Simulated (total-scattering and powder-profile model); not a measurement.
# Na₂FeO₄: how vibrations blur the distances

Na₂FeO₄ (space group Pnnm, No. 58), with a = 7.572 Å, b = 7.645 Å and c = 7.158 Å (computed by DFT). G(r) was computed for X-rays from the same positions with three strengths of thermal motion, and cut at Q = 18 Å⁻¹.

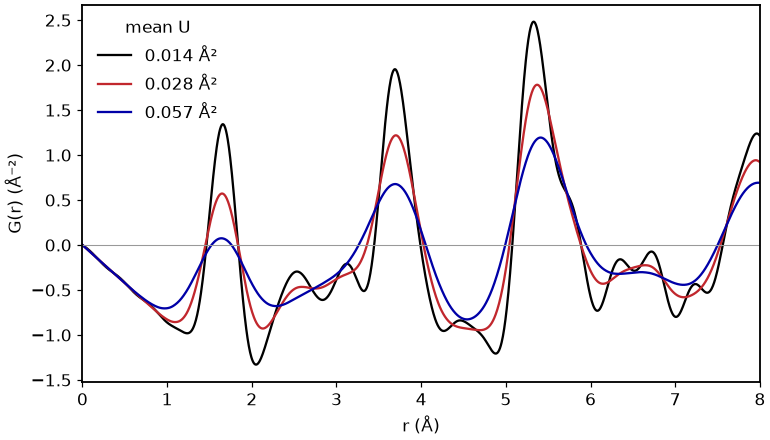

The highest peak shown, at 5.33 Å, sinks from 2.5 to 1.2 Å⁻² as the mean square displacement of the atoms (along one direction) goes from 0.014 to 0.057 Å². A pair's distance spreads by the displacements of both atoms, so its peak has the variance Uᵢ + Uⱼ; the number of pairs, and with it the area, stays. In this model the atoms move independently. Real neighbours move partly together, which keeps the first peaks sharper. Whether Na₂FeO₄ takes this structure at room conditions isn't tested here.
